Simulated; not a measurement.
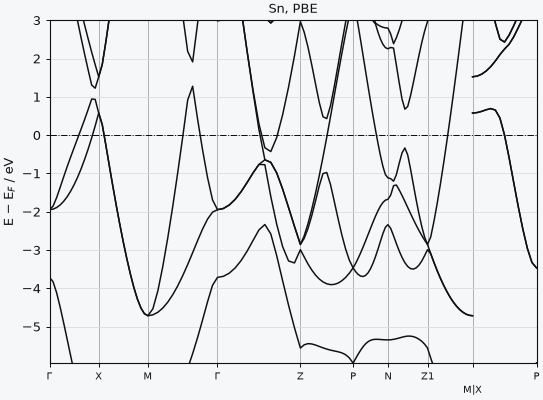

Band structure. Energies are counted from the Fermi level.

Which Bravais lattice do the labels of the path belong to?

A body-centred tetragonal lattice: the path Γ–X–M–Γ–Z–P–N–Z1–M|X–P runs through the special points of its Brillouin zone.

This input was run:

```yaml
crystal:
  lattice:
    - [-2.9401404553, 2.9401404553, 1.5993019889]
    - [2.9401404553, -2.9401404553, 1.5993019889]
    - [2.9401404553, 2.9401404553, -1.5993019889]
  atoms:
    - { symbol: Sn, position: [0.0, 0.0, 0.0] }
    - { symbol: Sn, position: [0.75, 0.25, 0.5] }
hamiltonian:
  xc: pbe
  pseudopotentials: { kind: paw }
kpoints:
  mp_grid: { grid: [9, 9, 9] }
  band_path:
    path:
      - [[0.0, 0.0, 0.0], [0.0, 0.0, 0.5], [-0.5, 0.5, 0.5], [0.0, 0.0, 0.0], [0.3239715651, 0.3239715651, -0.3239715651], [0.25, 0.25, 0.25], [0.0, 0.5, 0.0], [-0.3239715651, 0.6760284349, 0.3239715651], [-0.5, 0.5, 0.5]]
      - [[0.0, 0.0, 0.5], [0.25, 0.25, 0.25]]
    npoints: 14
scf:
  occupations: { method: fermi_dirac, width: 0.05 }
  n_extra_bands: 6
output:
  forces: true
  stress: true
  eigenvalues: true
  fatbands: true
```

System: Sn, space group I4_1/amd, 2 atoms in the primitive cell.

Level of theory: PBE, built-in PAW, no spin polarisation, no spin-orbit coupling, 9×9×9 k mesh, 420 eV cutoff, Fermi-Dirac smearing of 0.05 eV.

Does this material conduct, going by its bands?

A metal: 4 bands cross the Fermi level along this path.

On which lines of the path do bands cross the Fermi level?

Bands cross the Fermi level on Γ–X, X–M, M–Γ, Γ–Z, Z–P, P–N, Z1–M and X–P, and not on N–Z1.

Spin-orbit coupling is left out, which matters for Sn. The k mesh is thin for a metal, so its Fermi level is uncertain. In reduced coordinates of the cell that was run, X is (0, 0, 0.5), M is (−0.5, 0.5, 0.5), Z is (0.324, 0.324, −0.324), P is (0.25, 0.25, 0.25), N is (0, 0.5, 0) and Z1 is (−0.324, 0.676, 0.324).

Timing: the PBE band structure behind this (2 atoms in its input) took 4.1 s of wall time on 2 threads of Arm Neoverse V2, with a peak memory of 0.35 GiB. The command was `dft run input.yaml --threads 2 --pin off --max-ram 5632MiB --backend cpu --events-out ev --progress --plain --runs-dir out`. The host was shared, and the program was a development build.
